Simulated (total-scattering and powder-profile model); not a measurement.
# Thermal motion in the pair distribution function of Cs₂O

Cs₂O in the trigonal space group R3̄m; a = 4.256 Å and c = 18.990 Å. G(r) was computed for X-rays from the same positions with three strengths of thermal motion, and cut at Q = 24 Å⁻¹.

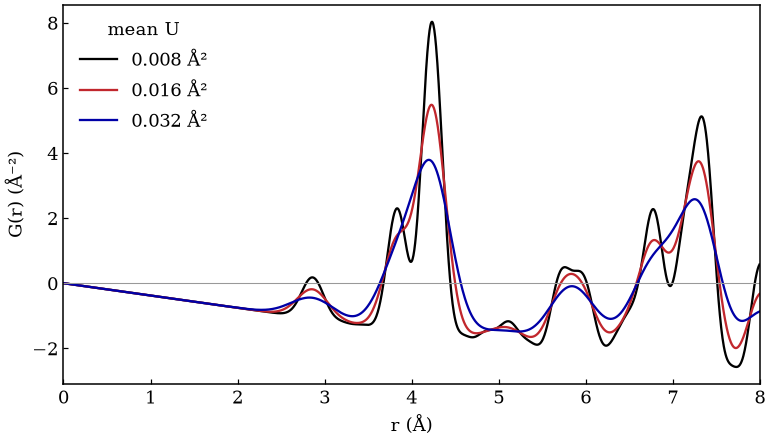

The highest peak shown, at 4.23 Å, sinks from 8.0 to 3.8 Å⁻² as the mean square displacement of the atoms (along one direction) goes from 0.008 to 0.032 Å². A pair's distance spreads by the displacements of both atoms, so its peak has the variance Uᵢ + Uⱼ; the number of pairs, and with it the area, stays. The model lets near neighbours move partly together, which keeps the first peaks sharper than the far ones.
